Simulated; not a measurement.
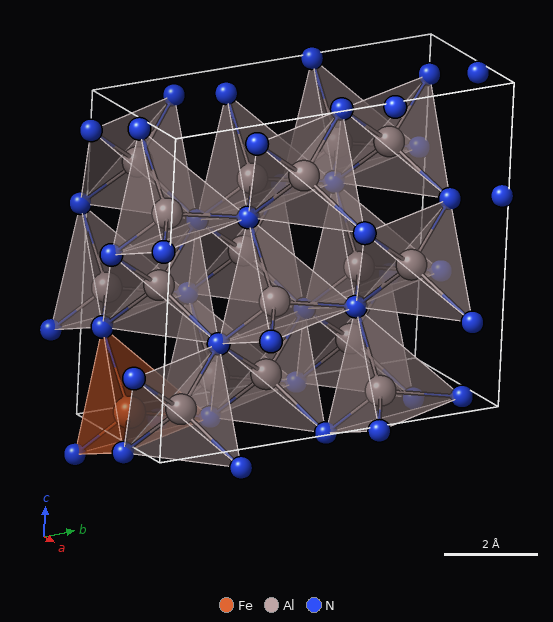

Fig. 1: The input geometry (polyhedral view of the cell of the calculation, seen slightly off an axis; polyhedra are completed across the faces of the cell). An atom can appear more than once, as a periodic image.

# Geometry relaxation of Al₁₇FeN₁₈ (charge +1) (part 1 of 3)

System: Al₁₇FeN₁₈ (defect cell, 36 atoms in the cell, total charge +1).
Method: DFT PBE, scalar-relativistic, plane waves, PAW, spin-polarised.

The structure derives from a Materials Project entry. It belongs to a series of runs on one base structure; here: Fe on a Al site (b), charge +1, atoms relaxed at the host's cell, started again with a moment of 2 μB. Figures and captions count atoms from 1; the log counts them from 0 in places.

What the program printed
```
Engine: dft, aarch64-unknown-linux-gnu
Pseudopotentials: kind: paw
Pseudopotential: Fe, paw, valence charge 16, recommended cutoff 420 eV (normal), Fe.paw
Pseudopotential: Al, paw, valence charge 3, recommended cutoff 420 eV (normal), Al.paw
Pseudopotential: N, paw, valence charge 5, recommended cutoff 420 eV (normal), N.paw
Functional definition: PBE
  parameter kappa = 0.804
  parameter beta = 0.06672455060314922
  exchange = pbe_x(kappa = kappa, mu = beta*pi^2/3)
  correlation = pbe_c(beta = beta)
Crystal: 36 atoms, lattice volume = 383.225 Å³
Basis set: ecut = 420 eV, 7511 PW (Γ), exchange–correlation on 100×100×100 points (8 copies of the dense FFT grid, shifted against one another)
Bands: 115, of which v1, the nominal top of the filled ones, is band 78 counted from 1 (77 counted from 0)
Symmetry: 1 space group operations
Space group: P1 (ITA 1), of the structure as read, at distance tolerance 7.3e-5 Å
Magnetic group: BNS 1.1 (UNI 1), of the structure as read, at distance tolerance 7.3e-5 Å
k-points: 4 of 8 (time reversal used)
Non-local potential: Fe, projectors of the file, l = 0: 3, l = 1: 2, l = 2: 3, l = 3: 1
Non-local potential: Al, projectors of the file, l = 0: 2, l = 1: 2, l = 2: 1
Non-local potential: N, projectors of the file, l = 0: 2, l = 1: 2, l = 2: 1
PAW form: soft (Blöchl's): semilocal exchange-correlation on the pseudo side does not see the compensation charge
PAW one-centre angular grid: Fe, 590 points (default); XC on 64 Gauss nodes
PAW one-centre angular grid: Al, 110 points (default); XC on 64 Gauss nodes
PAW one-centre angular grid: N, 110 points (default); XC on 64 Gauss nodes
Initial density: superposition of atomic densities (chi_scale 0.1, normalization cell, long waves kept (reshape's long-wave potential 0.22 eV rms))
Starting moments: Σ|m| = 2 μB on 1 of 36 sites
Initial wavefunctions: pseudopotential atomic-orbital guess
Functional: x = pbe(κ = 0.804, μ = 0.2195149727645171), c = pbe(β = 0.06672455060314922)
SCF iter   1: F=—  HF=-20608.454983 eV  |F-HF|=—  |Δ(HF+E_count)|=         —  Δρ=7.70e-2 (↑7.70e-2 ↓6.81e-2)  dr2=9.61e1  dr2_m=4.42e-1  M=2.595 μB ∫|m|=2.719 μB  β_m=0.30  ethr=3.10e-3  ⟨swp⟩=6.0  Hψ=3624  notcnv=0  defer=129
Mixer restart at iter 1: flushing history
preconditioner: auto → Kerker (q_TF=auto, 2.349 Å⁻¹)  [metal: Δε(μ)=0.007 eV  Ē_g=13.449 eV  σ=0.010 eV  W_gap=0.34  n_scr=92 (ndim 8)  ℏωp=23.1 eV  f_vac=0.000  D(μ)=51.27/eV (n_scr^D=762)]
spin=Collinear: Kerker preconditioning applied to the charge; magnetization (m = ρ↑ − ρ↓) channel mixes plain (no charge-response kernel on spin).
SCF iter   2: F=—  HF=-20591.514994 eV  |F-HF|=—  |Δ(HF+E_count)|=    1.69e1  Δρ=4.23e-2 (↑4.23e-2 ↓3.73e-2)  dr2=3.12e1  dr2_m=3.22e-1  M=2.844 μB ∫|m|=2.921 μB  β_m=0.47  ethr=3.10e-3  ⟨swp⟩=3.0  Hψ=1779  notcnv=0  defer=240
SCF iter   3: F=—  HF=-20583.651974 eV  |F-HF|=—  |Δ(HF+E_count)|=    7.86e0  Δρ=1.95e-2 (↑1.95e-2 ↓1.52e-2)  dr2=3.90e0  dr2_m=1.96e-1  M=3.361 μB ∫|m|=3.418 μB  β_m=0.58  ethr=3.10e-3  ⟨swp⟩=3.0  Hψ=1666  notcnv=0  defer=240
SCF iter   4: F=—  HF=-20583.329887 eV  |F-HF|=—  |Δ(HF+E_count)|=   3.22e-1  Δρ=1.72e-2 (↑8.01e-3 ↓1.72e-2)  dr2=1.24e0  dr2_m=2.20e-1  M=3.881 μB ∫|m|=3.932 μB  β_m=0.59  ethr=2.50e-3  ⟨swp⟩=2.9  Hψ=1675  notcnv=0  defer=247
SCF iter   5: F=—  HF=-20583.484405 eV  |F-HF|=—  |Δ(HF+E_count)|=   1.55e-1  Δρ=8.70e-3 (↑3.36e-3 ↓8.70e-3)  dr2=2.01e-1  dr2_m=1.01e-1  M=4.000 μB ∫|m|=4.073 μB  β_m=0.80  ethr=7.98e-4  ⟨swp⟩=2.0  Hψ=1675  notcnv=0  defer=247
SCF iter   6: F=—  HF=-20583.641326 eV  |F-HF|=—  |Δ(HF+E_count)|=         —  Δρ=4.58e-3 (↑2.44e-3 ↓4.58e-3)  dr2=6.28e-2  dr2_m=3.63e-2  M=4.000 μB ∫|m|=4.116 μB  β_m=0.80  ethr=1.29e-4  ⟨swp⟩=2.6  Hψ=1598  notcnv=0  defer=247
Mixer restart at iter 6: flushing history
SCF iter   7: F=—  HF=-20583.644105 eV  |F-HF|=—  |Δ(HF+E_count)|=   2.78e-3  Δρ=3.13e-3 (↑3.13e-3 ↓9.88e-4)  dr2=3.78e-2  dr2_m=4.60e-3  M=4.000 μB ∫|m|=4.122 μB  β_m=0.80  ethr=4.02e-5  ⟨swp⟩=3.0  Hψ=1699  notcnv=0  defer=247
SCF iter   8: F=—  HF=-20583.645036 eV  |F-HF|=—  |Δ(HF+E_count)|=   9.31e-4  Δρ=1.46e-3 (↑1.16e-3 ↓1.46e-3)  dr2=2.19e-2  dr2_m=2.38e-4  M=4.000 μB ∫|m|=4.123 μB  β_m=0.67  ethr=2.42e-5  ⟨swp⟩=3.0  Hψ=1635  notcnv=0  defer=247
SCF iter   9: F=—  HF=-20583.639716 eV  |F-HF|=—  |Δ(HF+E_count)|=   5.32e-3  Δρ=3.28e-4 (↑2.63e-4 ↓3.28e-4)  dr2=1.94e-3  dr2_m=2.68e-5  M=4.000 μB ∫|m|=4.123 μB  β_m=0.83  ethr=1.40e-5  ⟨swp⟩=2.9  Hψ=1616  notcnv=0  defer=247
SCF iter  10: F=—  HF=-20583.639731 eV  |F-HF|=—  |Δ(HF+E_count)|=   1.48e-5  Δρ=1.14e-4 (↑1.14e-4 ↓1.14e-4)  dr2=6.07e-4  dr2_m=2.26e-6  M=4.000 μB ∫|m|=4.123 μB  β_m=0.84  ethr=1.24e-6  ⟨swp⟩=2.4  Hψ=1432  notcnv=0  defer=247
SCF iter  11: F=—  HF=-20583.639628 eV  |F-HF|=—  |Δ(HF+E_count)|=   1.03e-4  Δρ=9.78e-5 (↑5.57e-5 ↓9.78e-5)  dr2=1.55e-4  dr2_m=3.85e-6  M=4.000 μB ∫|m|=4.123 μB  β_m=0.92  ethr=3.89e-7  ⟨swp⟩=2.4  Hψ=1299  notcnv=0  defer=247
SCF iter  12: F=—  HF=-20583.639616 eV  |F-HF|=—  |Δ(HF+E_count)|=   1.16e-5  Δρ=5.42e-5 (↑4.63e-5 ↓5.42e-5)  dr2=5.03e-5  dr2_m=3.09e-7  M=4.000 μB ∫|m|=4.123 μB  β_m=0.89  ethr=9.92e-8  ⟨swp⟩=2.6  Hψ=1445  notcnv=0  defer=247
SCF iter  13: F=—  HF=-20583.639605 eV  |F-HF|=—  |Δ(HF+E_count)|=   1.14e-5  Δρ=2.28e-5 (↑8.86e-6 ↓2.28e-5)  dr2=4.33e-6  dr2_m=4.01e-7  M=4.000 μB ∫|m|=4.123 μB  β_m=0.94  ethr=3.23e-8  ⟨swp⟩=2.0  Hψ=1543  notcnv=0  defer=247
SCF iter  14: F=-20583.639603 eV  HF=-20583.639606 eV  |F-HF|=3.07e-6  |Δ(HF+E_count)|=   7.72e-7  Δρ=1.79e-5 (↑1.06e-5 ↓1.79e-5)  dr2=3.42e-6  dr2_m=7.55e-8  M=4.000 μB ∫|m|=4.123 μB  ethr=2.78e-9  ⟨swp⟩=17.8  Hψ=8105  notcnv=0
SCF 1 converged in 14 iterations: F = -20583.639603 eV  dr2 = 3.42e-6
  greatest PAW one-centre occupation: 1.002 electrons in one spin orbital (limit 2), on the Fe atom at site 0 (counted from 0), in its partial waves of l = 1
relax step   1: F+E_penalty+E_count = -20583.63960261 eV  Δ(F+E_penalty+E_count) = +0.000e0 eV  max|allowed force component| = 5.272e-3 eV/Å  Δτ_max = 0.0000 Å  (14 SCF iters, dr2 threshold 1.56e-5 eV, accepted)
Initial density: handed on by an earlier stage of this run
Starting moments: Σ|m| = 2 μB on 1 of 36 sites; this step starts from the density that it was given
Initial wavefunctions: those handed on with the density
iter 1 solved again at ethr=5.11e-10 eV; its pass at ethr=3.10e-3 eV (dr2=7.98e-7 eV) is discarded
SCF iter   1: F=—  HF=-20583.639605 eV  |F-HF|=—  |Δ(HF+E_count)|=         —  Δρ=7.55e-6 (↑7.55e-6 ↓6.68e-6)  dr2=7.99e-7  dr2_m=1.20e-8  M=4.000 μB ∫|m|=4.123 μB  β_m=0.65  ethr=5.11e-10  ⟨swp⟩=1.0  Hψ=2192  notcnv=0
preconditioner: auto → Resta (q_TF=auto, 2.349 Å⁻¹)  ε∞=4.4  [insulator: Δε(μ)=0.092 eV  Ē_g=12.484 eV  σ=0.010 eV  W_gap=1.00  n_scr=92 (ndim 8)  ℏωp=23.1 eV  f_vac=0.000  D(μ)=0.00/eV (n_scr^D=0)  ε∞_Penn≈4.4]
spin=Collinear: Resta preconditioning applied to the charge; magnetization (m = ρ↑ − ρ↓) channel mixes plain (no charge-response kernel on spin).
SCF iter   2: F=—  HF=-20583.639605 eV  |F-HF|=—  |Δ(HF+E_count)|=   7.18e-8  Δρ=4.29e-6 (↑4.29e-6 ↓2.74e-6)  dr2=2.09e-7  dr2_m=9.90e-9  M=4.000 μB ∫|m|=4.123 μB  β_m=0.43  ethr=5.11e-10  ⟨swp⟩=2.0  Hψ=1544  notcnv=0
SCF iter   3: F=—  HF=-20583.639605 eV  |F-HF|=—  |Δ(HF+E_count)|=   3.06e-8  Δρ=3.46e-6 (↑1.65e-6 ↓3.46e-6)  dr2=1.43e-7  dr2_m=6.90e-9  M=4.000 μB ∫|m|=4.123 μB  β_m=0.65  ethr=1.34e-10  ⟨swp⟩=2.0  Hψ=1472  notcnv=0
SCF iter   4: F=-20583.639605 eV  HF=-20583.639605 eV  |F-HF|=1.92e-8  |Δ(HF+E_count)|=   3.09e-9  Δρ=1.26e-6 (↑1.26e-6 ↓1.25e-6)  dr2=2.56e-8  dr2_m=1.80e-10  M=4.000 μB ∫|m|=4.123 μB  ethr=6.41e-11  ⟨swp⟩=6.1  Hψ=4095  notcnv=0
SCF 2 converged in 4 iterations: F = -20583.639605 eV  dr2 = 2.56e-8
relax step   2: F+E_penalty+E_count = -20583.63960532 eV  Δ(F+E_penalty+E_count) = -2.710e-6 eV  max|allowed force component| = 5.287e-3 eV/Å  Δτ_max = 0.0000 Å  (4 SCF iters, accepted)
```

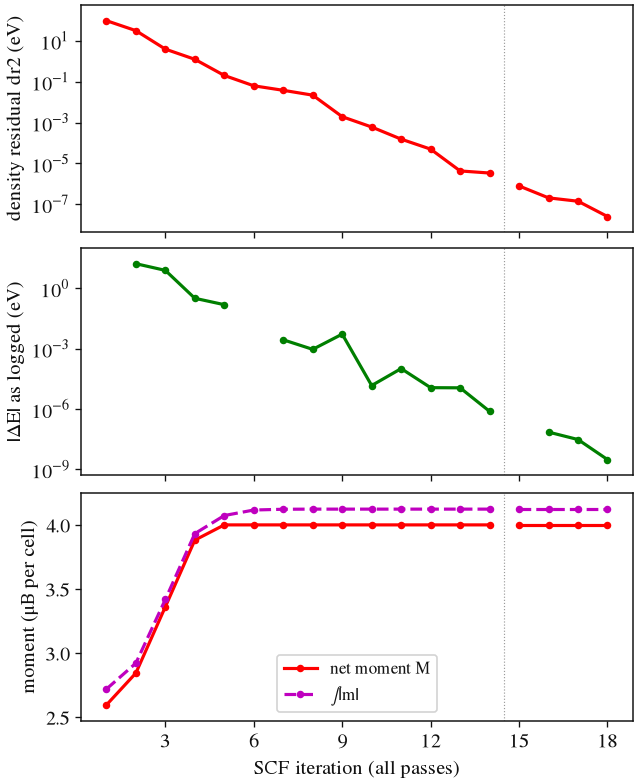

Fig. 2: Convergence of the self-consistent field: density residual dr2, size of the energy change and magnetic moment against the SCF iteration. The dotted lines part the SCF passes of the relaxation: geometry steps, rejected trials and re-solves on a re-selected basis. The passes take 14 and 4 iterations. The net moment goes from 2.6 to 4.0 μB per cell.

```
SCF converged after 4 iterations
Magnetization: 4.0000 μB (80.0000 up, 76.0000 down)
Absolute magnetization: 4.1261 μB (∫|ρ↑−ρ↓|, with the PAW one-centre terms)
Spin contamination: 0.1068 ħ² per cell (⟨S²⟩ above its minimum at these occupations)
Per-site moments (μB) at R_I (Å): [(2.8481064316611597, 0.7780217021794059), (0.004403577406169012, 0.7798715414455515), (0.0040100641185145695, 0.7801008218133061), (0.004133973458724938, 0.7805746372153186), (0.004014959374623775, 0.7800881709477716), (0.004393033214798977, 0.7798987991484584), (0.00028614338509681114, 0.7827022912338898), (-4.065179977013634e-5, 0.7844467306238492), (0.004126399493893889, 0.7805804930094128), (0.0036238563281935205, 0.7784272937937902), (0.0001323383995947178, 0.7835680068335714), (0.0025006576218410933, 0.7788352070988187), (0.0001311073905002823, 0.782934984876402), (0.002152705648057039, 0.7800307575451165), (0.003620190490290518, 0.7784344501900761), (0.002151020755346947, 0.7799788555589636), (0.00013072694587243442, 0.78294568201824), (0.0025118951792289326, 0.7805810647859979), (0.039973266551205, 0.7780217021794059), (0.00036024929821136916, 0.7797891259882933), (0.0027145926334430554, 0.7788597634352796), (0.003965990708373127, 0.7784272937937902), (0.002761927540303947, 0.7788352070988187), (0.0003398897969379097, 0.7798289979185855), (0.0034353602043030703, 0.7799788555589636), (7.425766185065022e-5, 0.782934984876402), (0.003991482837717136, 0.7784344501900761), (0.11095580295226322, 0.7857910822672503), (0.007728674281983621, 0.7844467306238492), (0.1260871709585129, 0.7898909358902166), (0.001465949818340339, 0.7847794145625554), (0.0012416828453538995, 0.7798715414455515), (0.11144896875447573, 0.7857197663169067), (0.0012436843761058061, 0.7798987991484584), (0.0015693855362433138, 0.7847802701883457), (0.0011102215976909536, 0.7805746372153186)]
Free energy (F): -20583.639605 eV
Harris-Foulkes:  -20583.639605 eV  (|F-HF|=1.92e-8)
Internal energy: -20583.639605 eV  (E = F + TS)
E sigma→0 (E₀):  -20583.639605 eV
Fermi energy:    7.930828 eV
--- Per-component energies (eV) ---
  E_band       = -138.365498
  E_kinetic    = 3153.142601
  E_local      = -8065.660501  (includes V_loc(G=0)·N_el)
  E_nonlocal   = 1202.324180
  E_hartree    = 3159.686174
  E_xc         = -1893.135521
  E_vxc        = -2042.564565  (∫ρ·V_xc dr)
  E_paw        = -11605.348782  (= ΣΔE_a)
  E_vpaw       = -704.986806  (= ΣTr[D̂ρ^β])
  E_aug_tail   = 0.002683  (compensation charges beyond the density's cutoff)
  E_ewald      = -6534.650439
  E_smearing   = -0.000000  (= −TS)
  E_closure    = -0.000000  (closes the sum)
  E_deformation_potential = 17.049070  (in the stress; not in F)
  Σ components = -20583.639605   (vs F -20583.639605, Δ=0.00e0)
--- Forces (eV/Å), atoms counted from 1 ---
  atom   1  Fe     0.00256760    -0.00427206    -0.00392344
  atom   2  Al     0.00197630    -0.00122745    -0.00084067
  atom   3  Al    -0.00246403     0.00012541     0.00024864
  atom   4  Al     0.00148442    -0.00035512     0.00102039
  atom   5  Al     0.00004431    -0.00239580     0.00075698
  atom   6  Al     0.00072417     0.00205485    -0.00028359
  atom   7  Al     0.00025352     0.00055783     0.00073079
  atom   8  Al    -0.00078941    -0.00000784     0.00025144
  atom   9  Al     0.00131343     0.00064853     0.00190523
  atom  10  Al     0.00210534    -0.00198506    -0.00062913
  atom  11  Al    -0.00029182     0.00010494     0.00208372
  atom  12  Al     0.00192062     0.00124825    -0.00142038
  atom  13  Al     0.00011582    -0.00104464     0.00005272
  atom  14  Al     0.00229697     0.00044239     0.00016305
  atom  15  Al    -0.00071894     0.00102170    -0.00156314
  atom  16  Al     0.00025591     0.00163373     0.00281971
  atom  17  Al    -0.00072208     0.00094272    -0.00034644
  atom  18  Al     0.00064013    -0.00043923     0.00272504
  atom  19  N      0.00391190    -0.00005299     0.00265109
  atom  20  N     -0.00001912     0.00038443     0.00022001
  atom  21  N     -0.00220118    -0.00123447    -0.00098930
  atom  22  N     -0.00226086     0.00066730     0.00015796
  atom  23  N     -0.00209821    -0.00100536     0.00069798
  atom  24  N     -0.00016121     0.00118677    -0.00107656
  atom  25  N     -0.00067859    -0.00062754    -0.00045488
  atom  26  N     -0.00026586     0.00006590    -0.00083633
  atom  27  N     -0.00058101    -0.00133967     0.00045106
  atom  28  N      0.00013187     0.00018629    -0.00528763
  atom  29  N     -0.00158180    -0.00027772    -0.00060152
  atom  30  N     -0.00078634     0.00162897     0.00281845
  atom  31  N      0.00034405    -0.00008312    -0.00101331
  atom  32  N     -0.00060437    -0.00065900     0.00047569
  atom  33  N     -0.00195286     0.00320284     0.00062337
  atom  34  N     -0.00170453     0.00034644    -0.00003918
  atom  35  N     -0.00010263     0.00060115    -0.00170238
  atom  36  N     -0.00007796     0.00007186     0.00013781
  max |Σ_I F_I| component: 1.15e-4 eV/Å
```

Time and hardware: the PBE relaxation behind this (36 atoms in its input) needed 45 s of wall time on 4 threads of Arm Neoverse V2, with a peak memory of 1.2 GiB. Command: `dft run input.yaml --threads 4 --pin off --max-ram 10240MiB --backend cpu --events-out ev --progress --plain --runs-dir out`. The machine was shared, and the program was a development build.
